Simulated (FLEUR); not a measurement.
**Hf: 5 runs along one coordinate**

System: Hf (P6₃/mmc, 2 atoms in the cell).
Method: Kohn-Sham DFT of a periodic cell, LDA, all-electron, no spin polarisation (FLEUR MaX-R8.1 (later development tree)).

The 5 runs differ only in the geometry, by an even scaling of the cell at fixed fractional positions. The structure derives from an entry of the Crystallography Open Database.

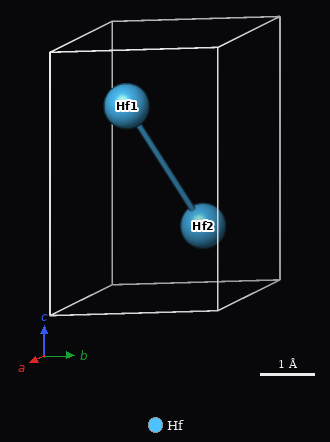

Figure 1. The structure of run 3 (ball-and-stick view of the cell of the calculation, seen slightly off an axis; atoms are numbered from 1 in the order of the input). An atom can appear more than once, as a periodic image.

### Input of run 3
```
<?xml version="1.0" encoding="UTF-8" standalone="no"?>
<fleurInput fleurInputVersion="0.39">
   <comment>
      Hf                                                                                                  
   </comment>
   <calculationSetup>
      <cutoffs Kmax="4.1" Gmax="12.7" GmaxXC="12.7" numbands="0"/>
      <scfLoop itmax="60" minDistance="0.00001" maxIterBroyd="15" imix="Anderson" alpha="0.05" precondParam="0.0" spinf="2.0" sdNocoIR="T"/>
      <coreElectrons ctail="T" frcor="F" kcrel="0" coretail_lmax="0"/>
      <xcFunctional name="vwn" relativisticCorrections="F"/>
      <magnetism jspins="1"/>
      <soc l_soc="F" theta="0.0" phi="0.0" spav="F"/>
      <expertModes spex="0" secvar="F"/>
      <geometryOptimization l_f="F" forcealpha="1.0" forcemix="BFGS" epsdisp="0.00001" epsforce="0.00001"/>
      <ldaU l_linMix="F" mixParam="0.05" spinf="1.0"/>
   </calculationSetup>
   <cell>
      <bzIntegration valenceElectrons="52.0" mode="hist" fermiSmearingEnergy="0.00183747">
         <kPointListSelection listName="default-1"/>
         <!-- k-points included here -->
         <xi:include xmlns:xi="http://www.w3.org/2001/XInclude" href="kpts.xml"> </xi:include>
      </bzIntegration>
      <!-- symmetry operations included here -->
      <xi:include xmlns:xi="http://www.w3.org/2001/XInclude" href="sym.xml"> </xi:include>
      <bulkLattice scale="1.0000000000">
         <bravaisMatrix>
            <row-1>    6.0408875025088191     0.0000000000000000     0.0000000000000000</row-1>
            <row-2>   -3.0204437512544096     5.2315620386186819     0.0000000000000000</row-2>
            <row-3>    0.0000000000000000     0.0000000000000000     9.5578567930018803</row-3>
         </bravaisMatrix>
      </bulkLattice>
   </cell>
   <atomSpecies>
      <species name="Hafnium (Hf)" element="Hf" atomicNumber="72">
         <mtSphere radius="2.66" gridPoints="879" logIncrement="0.015"/>
         <atomicCutoffs lmax="10" lnonsphr="10"/>
         <electronConfig flipSpins="F">
            <coreConfig>(1s1/2) (2s1/2) (2p1/2) (2p3/2) (3s1/2) (3p1/2) (3p3/2) (4s1/2) (3d3/2) (3d5/2) (4p1/2) (4p3/2) (4d3/2) (4d5/2)</coreConfig>
            <valenceConfig>(5s1/2) (5p1/2) (5p3/2) (6s1/2) (4f5/2) (4f7/2) (5d3/2) (5d5/2)</valenceConfig>
            <stateOccupation state="(5d3/2)" spinUp="0.400000" spinDown="0.400000"/>
            <stateOccupation state="(5d5/2)" spinUp="0.600000" spinDown="0.600000"/>
         </electronConfig>
         <energyParameters s="6" p="6" d="5" f="4"/>
         <lo type="SCLO" l="0" n="5" eDeriv="0"/>
         <lo type="SCLO" l="1" n="5" eDeriv="0"/>
         <lo type="SCLO" l="2" n="5" eDeriv="2"/>
         <lo type="SCLO" l="3" n="4" eDeriv="2"/>
      </species>
   </atomSpecies>
   <atomGroups>
      <atomGroup species="Hafnium (Hf)">
         <relPos label="                   1">-1.000/3.000 1.000/3.000 -1.000/4.000</relPos>
         <relPos label="                   2">1.000/3.000 -1.000/3.000 1.000/4.000</relPos>
         <force calculate="T" relaxXYZ="TTT"/>
      </atomGroup>
   </atomGroups>
   <output dos="F" band="F" slice="F">
      <checks vchk="F" cdinf="F"/>
      <bandDOS minEnergy="-.5*Htr" maxEnergy="0.5*Htr" sigma="0.015" storeEVData="T"/>
      <vacuumDOS vacdos="F" integ="F" star="F" nstars="0" locx1="0.0" locy1="0.0" locx2="0.0" locy2="0.0" nstm="0" tworkf="0.0"/>
      <unfoldingBand unfoldBand="F" supercellX="1" supercellY="1" supercellZ="1"/>
      <plotting iplot="0" polar="F">
         <plot TwoD="T" vec1="  1.0  0.0  0.0" vec2="  0.0  1.0  0.0" vec3="  0.0  0.0  1.0" zero="  0.0  0.0  0.0" file="plot"/>
      </plotting>
      <chargeDensitySlicing numkpt="0" minEigenval="0.0" maxEigenval="0.0" nnne="0" pallst="F"/>
      <specialOutput eonly="F"/>
      <moessbauerParams electricFieldGradient="T" isomerShift="T" coreHyperfine="T" valenceHyperfine="T"/>
      <magneticCircularDichroism mcd="F" energyLo="-10.0" energyUp="0.0"/>
   </output>
  <!-- We include the file relax.xml here to enable relaxations (see documentation) -->
  <xi:include xmlns:xi="http://www.w3.org/2001/XInclude" href="relax.xml"> <xi:fallback/> </xi:include>
</fleurInput>
```

Command:
```bash
inpgen -f crystal.txt -profile fastHighL; fleur_MPI
```

Lattice vectors (Å) and fractional positions of run 3:
```
   3.196700    0.000000    0.000000
  -1.598350    2.768423    0.000000
   0.000000    0.000000    5.057800
Hf  0.666667  0.333333  0.750000
Hf  0.333333  0.666667  0.250000
```

Run 4 has the same physical settings and fractional positions; its lattice vectors (Å) are:
```
   3.238767    0.000000    0.000000
  -1.619383    2.804854    0.000000
   0.000000    0.000000    5.124358
```

### Results, with one run withheld

| run | volume per atom (Å³) | free energy per atom, from the lowest run given (meV) |
| --- | --- | --- |
| 1 | 21.037 | 0.00 |
| 2 | 21.485 | 7.40 |
| 3 | 22.380 | 40.40 |
| 4 | 23.276 | ? |
| 5 | 23.723 | 127.55 |

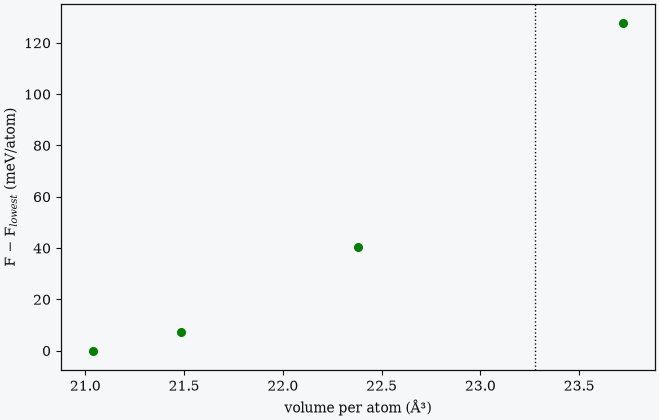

Figure 2. Free energy per atom of the runs given; the dotted line marks run 4.

Estimate the energy of run 4 from the others.

A quadratic polynomial in V^(−2/3) (the Birch–Murnaghan form), fitted to the 4 runs given, misses them by at most 0.06 meV per atom. With x = V^(−2/3) − 0.12691 Å⁻², it reads F = 28.433 − 11084 x + 1.043e+06 x² (meV per atom). At run 4 it gives 94.24 meV per atom, and the run itself gives 94.10. The fit has no minimum inside this range.

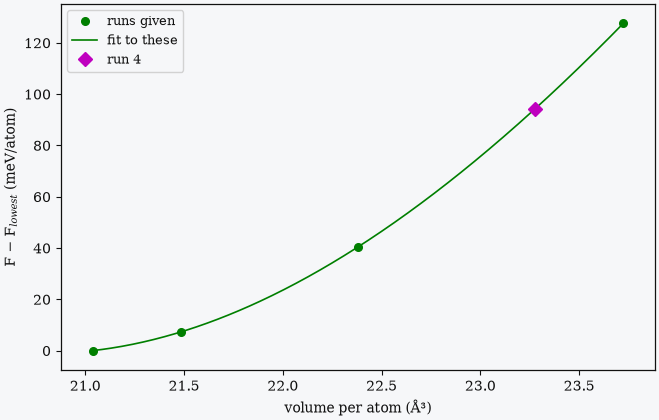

Figure 3. The fit and the withheld run.

### Output (run 4)
```
Welcome to FLEUR        (www.flapw.de)
      MaX-Release 8.1          (www.max-centre.eu)

 ========== k-point set info ==========
 Selected k-point list: default-1
 k-point list type: mesh
 10 x 10 x 5
 Number of k points: 42

 ------------Calculation Setup---------------------------
 Number of MPI-tasks      :            1
 Number of PE/node        :            1
 Number of OMP-threads    :            1
 Most efficient MPI parallelization for:
           1           2           3           6           7          14          21          42
 Additional eigenvalue parallelization possible
 Number of basis functions:          429
 Approximate size of matrices (H+S) per k-point:         0.003 GB
 --------------------------------------------------------

 Iteration:     1   Distance:       8.79311376 me/bohr^3

 Iteration:     2   Distance:       7.91973765 me/bohr^3

 Iteration:     3   Distance:       4.43658741 me/bohr^3

 Iteration:     4   Distance:       0.99815736 me/bohr^3

 Iteration:     5   Distance:       0.82930296 me/bohr^3

 Iteration:     6   Distance:       0.27128724 me/bohr^3

 Iteration:     7   Distance:       0.24483808 me/bohr^3

 Iteration:     8   Distance:       0.02838932 me/bohr^3

 Iteration:     9   Distance:       0.00500087 me/bohr^3

 Iteration:    10   Distance:       0.00482822 me/bohr^3

 Iteration:    11   Distance:       0.00096485 me/bohr^3

 Iteration:    12   Distance:       0.00022845 me/bohr^3

 Iteration:    13   Distance:       0.00001379 me/bohr^3

 Iteration:    14   Distance:       0.00000797 me/bohr^3

 ********************************************************************
 Run finished successfully
 Stop message:
   all done
 ********************************************************************
```

Notes: Spin–orbit coupling is left out, which matters for Hf.

Timing: 5 timed runs behind this (LDA equation of state; inputs of 2 atoms) needed 31 to 37 s of wall time each (median 34 s), on one thread of Arm Neoverse V2. The hosts were shared with other jobs.
